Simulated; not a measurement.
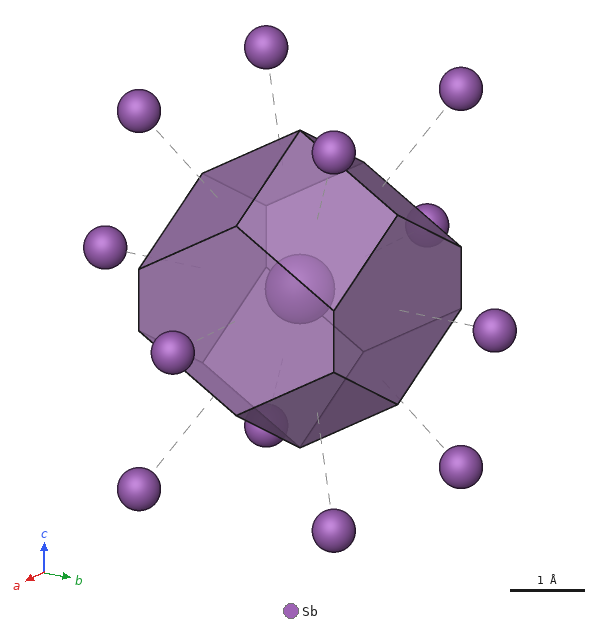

The polyhedron is the computed Voronoi (Dirichlet) cell of the central atom: each face lies in the plane that bisects the line to a neighbour. Central atom: Sb (2a) in Sb; faces take the colour of the neighbour behind them. Geometry: the structure of a calculation's input, shown in its standard cell.

Sb, space group I4/mmm (No. 139), a = 3.153 Å, b = 3.153 Å, c = 5.424 Å, α = 90.00°, β = 90.00°, γ = 90.00°

| site | Wyckoff | x | y | z |
| --- | --- | --- | --- | --- |
| Sb | 2a | 0.0000 | 0.0000 | 0.0000 |

> What is the volume of this Voronoi cell?

27.0 Å³, equal to the mean volume per atom.

> Tabulate the neighbours by distance and solid angle.

| neighbour | faces | distance (Å) | solid angle (% of sphere) |
| --- | --- | --- | --- |
| Sb | 4 | 3.15 | 47.1 |
| Sb | 8 | 3.51 | 52.9 |

Cost: the PBE single point behind this took 8.3 s (wall time) on one thread (processor not recorded). Command: `dft run input.yaml --threads 1 --pin off --max-ram 1228MiB --backend cpu --events-out ev --progress --plain --runs-dir out`. The program was a development build.
